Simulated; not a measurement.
## CH3ClOSi: geometry relaxation

CH3ClOSi, SMILES [C-]#[O+].[SiH3]Cl, computed with RKS PBE0-D4/def2-TZVP.

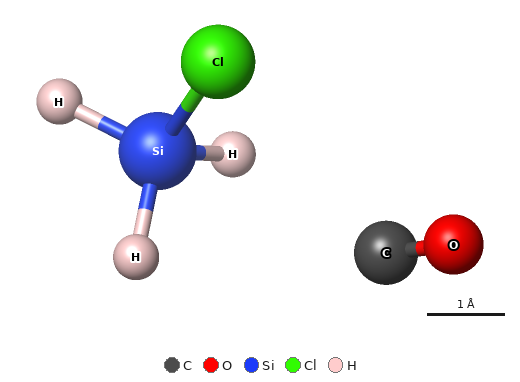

Figure 1. The input geometry (ball-and-stick view, seen at a tilt).

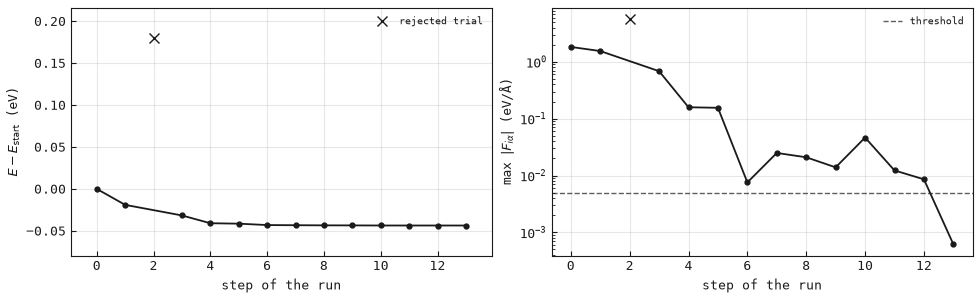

Figure 2. Progress of the relaxation, step by step (the first geometry is step 0 here and step 1 in the log).

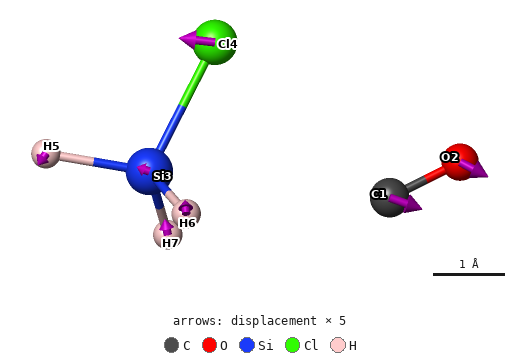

Figure 3. The starting structure with the displacements as pink arrows, magnified 5 times (ball-and-stick view, seen on its broad side). The two geometries are laid on each other by the best rigid fit. After 13 geometry steps the energy has fallen by 0.044 eV. Largest force component: 1.8 eV/Å at the start, 0.00062 eV/Å at the end. The line search rejected the trial step at point 2 (counted from 0) and went back. The largest moves after the best rigid fit, 0.11 Å, are those of C1 and Cl4. By element the largest moves are Cl 0.11 Å, C 0.10 Å, O 0.09 Å, H 0.05 Å, Si 0.04 Å. Among the contacts that change: Si3–Cl4 2.088 → 2.057 Å, Si3–H5 1.501 → 1.481 Å, C1–O2 1.141 → 1.123 Å. (Atoms are counted from 1 in the order of the input.)

The input and output of the run follow.

Input file
```yaml
crystal:
  periodic: [false, false, false]
  atoms:
    - {symbol: C, position_ang: [0.109565, -0.294270, -2.293556]}
    - {symbol: O, position_ang: [0.636623, 0.082971, -3.233046]}
    - {symbol: Si, position_ang: [-0.241502, -0.040161, 1.140402]}
    - {symbol: Cl, position_ang: [1.231314, 1.259195, 0.432467]}
    - {symbol: H, position_ang: [-0.331095, 0.138181, 2.628194]}
    - {symbol: H, position_ang: [0.149772, -1.450905, 0.819689]}
    - {symbol: H, position_ang: [-1.554578, 0.305090, 0.505851]}
basis:
  gaussian: {orbitals: def2-TZVP}
hamiltonian: {xc: pbe0, dispersion: d4}
relax: {f_tol: 0.005, max_steps: 200}
```

Run as:
```bash
dft run in.yaml --threads 4 --pin off --events-out ev --progress --plain --max-ram 9574MiB
```

What the program printed
```
Functional definition: PBE0
  name "PBE0"
  cite "Adamo & Barone, J. Chem. Phys. 110, 6158 (1999) doi:10.1063/1.478522"
  cite "Perdew, Burke & Ernzerhof, Phys. Rev. Lett. 77, 3865 (1996) doi:10.1103/PhysRevLett.77.3865"
  parent pbe
  parameter a = 0.25
  parameter kappa = 0.804
  parameter beta = 0.06672455060314922
  exchange = (1 - a)*pbe_x(kappa = kappa, mu = beta*pi^2/3) + a*exact_x
  correlation = pbe_c(beta = beta)
999 factors; their error is unknown
mean field evaluation 1: about -23522.5592 eV, gradient 3.4e1 eV
mean field evaluation 2: about -23518.1773 eV, gradient 6.2e1 eV
mean field evaluation 4: about -23524.3977 eV, gradient 1.1e0 eV
mean field evaluation 8: about -23524.4829 eV, gradient 2.3e-2 eV
mean field -23524.48288569 eV, -864.5088005818 hartree, gradient 4.7e-5 eV, S^2 0.000000; 0 other end points of the search recorded, 0 dependent functions left out
the calculation of the forces begins
reference -23524.48291594 eV, -864.5088016937 hartree; 24, 24 occupied and 130, 130 virtual orbitals, 999 factors
relax step   1: F+E_penalty+E_count = -23524.59390230 eV  Δ(F+E_penalty+E_count) = +0.000e0 eV  max|allowed force component| = 1.830e0 eV/Å  Δτ_max = 0.0000 Å  (26 SCF iters, accepted)
these checks for a lower state are left out or cut short: starts, cluster_reference, orbital_swaps, neighbouring_geometries, increment
999 factors; their error is unknown
mean field evaluation 16: about -23523.7149 eV, gradient 1.5e1 eV
mean field -23524.50656913 eV, -864.5096709322 hartree, gradient 1.6e-5 eV, S^2 0.000000; 0 other end points of the search recorded, 0 dependent functions left out
[... from here on the field's lines of each further geometry are left out, up to the last ...]
relax step   2: F+E_penalty+E_count = -23524.61293639 eV  Δ(F+E_penalty+E_count) = -1.903e-2 eV  max|allowed force component| = 1.549e0 eV/Å  Δτ_max = 0.1949 Å  (35 SCF iters, accepted)
relax step   3: F+E_penalty+E_count = -23524.41345828 eV  Δ(F+E_penalty+E_count) = +1.995e-1 eV  max|allowed force component| = 5.722e0 eV/Å  Δτ_max = 0.1925 Å  (35 SCF iters, rejected (line search))
relax step   4: F+E_penalty+E_count = -23524.62555930 eV  Δ(F+E_penalty+E_count) = -1.262e-2 eV  max|allowed force component| = 6.852e-1 eV/Å  Δτ_max = 0.0563 Å  (30 SCF iters, accepted)
relax step   5: F+E_penalty+E_count = -23524.63484594 eV  Δ(F+E_penalty+E_count) = -9.287e-3 eV  max|allowed force component| = 1.589e-1 eV/Å  Δτ_max = 0.1000 Å  (28 SCF iters, accepted)
relax step   6: F+E_penalty+E_count = -23524.63536235 eV  Δ(F+E_penalty+E_count) = -5.164e-4 eV  max|allowed force component| = 1.555e-1 eV/Å  Δτ_max = 0.0090 Å  (31 SCF iters, accepted)
relax step   7: F+E_penalty+E_count = -23524.63702648 eV  Δ(F+E_penalty+E_count) = -1.664e-3 eV  max|allowed force component| = 7.568e-3 eV/Å  Δτ_max = 0.0326 Å  (30 SCF iters, accepted)
relax step   8: F+E_penalty+E_count = -23524.63721745 eV  Δ(F+E_penalty+E_count) = -1.910e-4 eV  max|allowed force component| = 2.497e-2 eV/Å  Δτ_max = 0.0241 Å  (29 SCF iters, accepted)
relax step   9: F+E_penalty+E_count = -23524.63736575 eV  Δ(F+E_penalty+E_count) = -1.483e-4 eV  max|allowed force component| = 2.094e-2 eV/Å  Δτ_max = 0.0184 Å  (29 SCF iters, accepted)
relax step  10: F+E_penalty+E_count = -23524.63743243 eV  Δ(F+E_penalty+E_count) = -6.668e-5 eV  max|allowed force component| = 1.394e-2 eV/Å  Δτ_max = 0.0065 Å  (30 SCF iters, accepted)
relax step  11: F+E_penalty+E_count = -23524.63754351 eV  Δ(F+E_penalty+E_count) = -1.111e-4 eV  max|allowed force component| = 4.654e-2 eV/Å  Δτ_max = 0.0280 Å  (30 SCF iters, accepted)
relax step  12: F+E_penalty+E_count = -23524.63755620 eV  Δ(F+E_penalty+E_count) = -1.269e-5 eV  max|allowed force component| = 1.229e-2 eV/Å  Δτ_max = 0.0040 Å  (31 SCF iters, accepted)
relax step  13: F+E_penalty+E_count = -23524.63756040 eV  Δ(F+E_penalty+E_count) = -4.203e-6 eV  max|allowed force component| = 8.579e-3 eV/Å  Δτ_max = 0.0025 Å  (31 SCF iters, accepted)
the calculation of the forces begins
reference -23524.53073235 eV, -864.5105589143 hartree; 24, 24 occupied and 130, 130 virtual orbitals, 999 factors
relax step  14: F+E_penalty+E_count = -23524.63756111 eV  Δ(F+E_penalty+E_count) = -7.107e-7 eV  max|allowed force component| = 6.171e-4 eV/Å  Δτ_max = 0.0009 Å  (23 SCF iters, accepted)
999 factors; their error is unknown
mean field -23524.53070191 eV, -864.5105577956 hartree, gradient 9.7e-6 eV, S^2 0.000000; 1 other end points of the search recorded, 0 dependent functions left out
the calculation of the forces begins
reference -23524.53073235 eV, -864.5105589143 hartree; 24, 24 occupied and 130, 130 virtual orbitals, 999 factors
Total energy: -23524.63759155 eV, -864.5144859175 hartree
Atom 0 at     0.099579    -0.313869    -2.392534 Å, force    -0.000315    -0.000197     0.000607 eV/Å
Atom 1 at     0.626265     0.045627    -3.316920 Å, force     0.000373     0.000171    -0.000617 eV/Å
Atom 2 at    -0.238946    -0.031037     1.178254 Å, force    -0.000490    -0.000495    -0.000244 eV/Å
Atom 3 at     1.218417     1.271476     0.536323 Å, force    -0.000148    -0.000062     0.000178 eV/Å
Atom 4 at    -0.356249     0.110148     2.648210 Å, force     0.000218     0.000049    -0.000424 eV/Å
Atom 5 at     0.167378    -1.408915     0.823828 Å, force    -0.000066     0.000531     0.000159 eV/Å
Atom 6 at    -1.516346     0.326671     0.522840 Å, force     0.000428     0.000002     0.000343 eV/Å
Dipole moment:    -0.180024    -0.166419     0.046867 e Å
```

Trajectory as extended XYZ (Å, eV, eV/Å), 14 frames, from step=1 to step=14
```
7
Properties=species:S:1:pos:R:3:forces:R:3 step=1 energy=-23524.59390
C     0.1096   -0.2943   -2.2936    0.9959   0.7048  -1.8298
O     0.6366    0.0830   -3.2330   -1.0057  -0.7208   1.7915
Si   -0.2415   -0.0402    1.1404    0.0653   0.0567   0.0340
Cl    1.2313    1.2592    0.4325   -0.3819  -0.3290   0.2023
H    -0.3311    0.1382    2.6282    0.0496  -0.0121  -0.3518
H     0.1498   -1.4509    0.8197   -0.0569   0.3487   0.0416
H    -1.5546    0.3051    0.5059    0.3337  -0.0485   0.1123
7
Properties=species:S:1:pos:R:3:forces:R:3 step=2 energy=-23524.61294
C     0.0551   -0.3737   -2.4630    1.2325   0.9749  -1.5438
O     0.6871    0.1231   -3.2734   -1.2258  -0.9675   1.5488
Si   -0.2475   -0.0389    1.1892    0.0529   0.0568   0.0054
Cl    1.2059    1.2483    0.4998   -0.0277  -0.0314  -0.0156
H    -0.3277    0.1472    2.6608   -0.0392  -0.0538  -0.0799
H     0.1590   -1.4251    0.8493   -0.0494   0.0662   0.0325
H    -1.5318    0.3191    0.5374    0.0566  -0.0453   0.0524
7
Properties=species:S:1:pos:R:3:forces:R:3 step=3 energy=-23524.41346 accepted=F
C     0.1552   -0.2552   -2.3491    2.5179   1.5699  -5.7222
O     0.6247    0.0404   -3.3978   -2.5361  -1.5909   5.7048
Si   -0.2505   -0.0413    1.1909    0.0285   0.0236  -0.0297
Cl    1.2015    1.2422    0.4941   -0.0116  -0.0032   0.0463
H    -0.3416    0.1333    2.6603   -0.0018  -0.0070  -0.0265
H     0.1473   -1.4280    0.8560   -0.0129   0.0188   0.0108
H    -1.5366    0.3088    0.5456    0.0160  -0.0112   0.0165
7
Properties=species:S:1:pos:R:3:forces:R:3 step=4 energy=-23524.62556
C     0.0477   -0.3754   -2.4333    0.5856   0.4702  -0.6852
O     0.6861    0.1311   -3.2177   -0.5783  -0.4641   0.6800
Si   -0.2419   -0.0363    1.1692    0.0602   0.0603   0.0283
Cl    1.2192    1.2554    0.4695   -0.1970  -0.1768   0.0714
H    -0.3282    0.1443    2.6472    0.0045  -0.0289  -0.1884
H     0.1563   -1.4331    0.8388   -0.0438   0.1784   0.0276
H    -1.5391    0.3142    0.5264    0.1688  -0.0391   0.0664
7
Properties=species:S:1:pos:R:3:forces:R:3 step=5 energy=-23524.63485
C     0.0879   -0.3429   -2.4753    0.1219   0.0969  -0.1500
O     0.6828    0.1103   -3.3155   -0.1211  -0.0946   0.1589
Si   -0.2473   -0.0364    1.1992    0.0366   0.0322  -0.0028
Cl    1.2057    1.2447    0.4827   -0.1129  -0.0984   0.0528
H    -0.3320    0.1442    2.6717    0.0134  -0.0027  -0.0875
H     0.1459   -1.4300    0.8738   -0.0177   0.0827   0.0058
H    -1.5429    0.3102    0.5635    0.0798  -0.0161   0.0228
7
Properties=species:S:1:pos:R:3:forces:R:3 step=6 energy=-23524.63536
C     0.0913   -0.3382   -2.4709    0.0348   0.0294  -0.0324
O     0.6809    0.1073   -3.3172   -0.0348  -0.0283   0.0392
Si   -0.2406   -0.0304    1.1983   -0.1555  -0.1405   0.0197
Cl    1.2015    1.2412    0.4826    0.0486   0.0442  -0.0174
H    -0.3331    0.1420    2.6673    0.0285   0.0245  -0.0125
H     0.1394   -1.4259    0.8740    0.0241   0.0492  -0.0015
H    -1.5392    0.3041    0.5659    0.0543   0.0216   0.0049
7
Properties=species:S:1:pos:R:3:forces:R:3 step=7 energy=-23524.63703
C     0.1029   -0.3216   -2.4454   -0.0002   0.0009   0.0057
O     0.6635    0.0877   -3.3282   -0.0023  -0.0024   0.0001
Si   -0.2463   -0.0362    1.1955   -0.0024  -0.0033  -0.0076
Cl    1.2027    1.2447    0.4943   -0.0001   0.0007   0.0047
H    -0.3358    0.1384    2.6636    0.0009   0.0009   0.0011
H     0.1478   -1.4237    0.8645    0.0013   0.0024  -0.0024
H    -1.5348    0.3108    0.5557    0.0028   0.0008  -0.0017
7
Properties=species:S:1:pos:R:3:forces:R:3 step=8 energy=-23524.63722
C     0.1050   -0.3151   -2.4223    0.0043   0.0029  -0.0086
O     0.6533    0.0786   -3.3200   -0.0075  -0.0058   0.0109
Si   -0.2462   -0.0373    1.1882    0.0250   0.0223  -0.0059
Cl    1.2054    1.2480    0.4980   -0.0051  -0.0042   0.0044
H    -0.3373    0.1355    2.6563   -0.0075  -0.0063   0.0051
H     0.1515   -1.4225    0.8543   -0.0018  -0.0069  -0.0027
H    -1.5316    0.3128    0.5455   -0.0074  -0.0019  -0.0033
7
Properties=species:S:1:pos:R:3:forces:R:3 step=9 energy=-23524.63737
C     0.1018   -0.3145   -2.4041    0.0090   0.0058  -0.0178
O     0.6452    0.0720   -3.3080   -0.0114  -0.0085   0.0171
Si   -0.2439   -0.0363    1.1811    0.0209   0.0191  -0.0016
Cl    1.2098    1.2535    0.5034   -0.0066  -0.0057   0.0037
H    -0.3413    0.1302    2.6497   -0.0069  -0.0062   0.0024
H     0.1557   -1.4199    0.8431   -0.0004  -0.0042  -0.0017
H    -1.5273    0.3151    0.5348   -0.0047  -0.0003  -0.0022
7
Properties=species:S:1:pos:R:3:forces:R:3 step=10 energy=-23524.63743
C     0.1010   -0.3153   -2.4037    0.0056   0.0036  -0.0108
O     0.6424    0.0683   -3.3098   -0.0074  -0.0057   0.0106
Si   -0.2429   -0.0352    1.1810    0.0139   0.0125  -0.0019
Cl    1.2113    1.2564    0.5090   -0.0038  -0.0032   0.0026
H    -0.3441    0.1269    2.6498   -0.0049  -0.0043   0.0028
H     0.1577   -1.4181    0.8405   -0.0005  -0.0025  -0.0015
H    -1.5254    0.3171    0.5331   -0.0029  -0.0004  -0.0017
7
Properties=species:S:1:pos:R:3:forces:R:3 step=11 energy=-23524.63754
C     0.1005   -0.3139   -2.3900    0.0256   0.0175  -0.0465
O     0.6259    0.0484   -3.3145   -0.0258  -0.0180   0.0456
Si   -0.2389   -0.0314    1.1776   -0.0020  -0.0027  -0.0011
Cl    1.2185    1.2697    0.5326   -0.0012  -0.0007   0.0027
H    -0.3560    0.1119    2.6475    0.0015   0.0007  -0.0036
H     0.1667   -1.4101    0.8249   -0.0002   0.0030   0.0013
H    -1.5166    0.3255    0.5219    0.0021   0.0001   0.0017
7
Properties=species:S:1:pos:R:3:forces:R:3 step=12 energy=-23524.63756
C     0.0989   -0.3151   -2.3934    0.0077   0.0055  -0.0121
O     0.6267    0.0477   -3.3160   -0.0074  -0.0053   0.0123
Si   -0.2390   -0.0313    1.1780   -0.0018  -0.0009   0.0049
Cl    1.2186    1.2708    0.5362    0.0012   0.0007  -0.0033
H    -0.3558    0.1115    2.6479   -0.0014  -0.0018  -0.0015
H     0.1672   -1.4096    0.8249   -0.0004   0.0022  -0.0004
H    -1.5165    0.3261    0.5225    0.0022  -0.0004   0.0001
7
Properties=species:S:1:pos:R:3:forces:R:3 step=13 energy=-23524.63756
C     0.1001   -0.3134   -2.3921   -0.0051  -0.0036   0.0085
O     0.6260    0.0456   -3.3170    0.0050   0.0034  -0.0086
Si   -0.2390   -0.0312    1.1782   -0.0004  -0.0004  -0.0009
Cl    1.2183    1.2712    0.5359    0.0002   0.0003   0.0003
H    -0.3561    0.1104    2.6482    0.0000  -0.0002  -0.0004
H     0.1672   -1.4091    0.8240   -0.0002   0.0006   0.0005
H    -1.5165    0.3265    0.5228    0.0005  -0.0001   0.0007
7
Properties=species:S:1:pos:R:3:forces:R:3 step=14 energy=-23524.63756
C     0.0996   -0.3139   -2.3925   -0.0003  -0.0002   0.0006
O     0.6263    0.0456   -3.3169    0.0004   0.0002  -0.0006
Si   -0.2389   -0.0310    1.1783   -0.0005  -0.0005  -0.0002
Cl    1.2184    1.2715    0.5363   -0.0001  -0.0001   0.0002
H    -0.3562    0.1101    2.6482    0.0002   0.0000  -0.0004
H     0.1674   -1.4089    0.8238   -0.0001   0.0005   0.0002
H    -1.5163    0.3267    0.5228    0.0004   0.0000   0.0003
```

Summary

| quantity | value |
| --- | --- |
| outcome | converged |
| total energy | −23524.6376 eV |
| mean-field energy | −23524.5307 eV |
| dispersion energy | −0.1069 eV |
| SCF solution under orbital rotations | stable |
| largest force (length of the vector) at the end | 0.001 eV/Å |
| dipole moment | 1.20 D |
| hardware | 4 threads of Arm Neoverse V1, 23 GiB of memory available, shared host |
| wall time | 24 s (CPU time 88 s) |
| peak memory | 0.31 GiB |
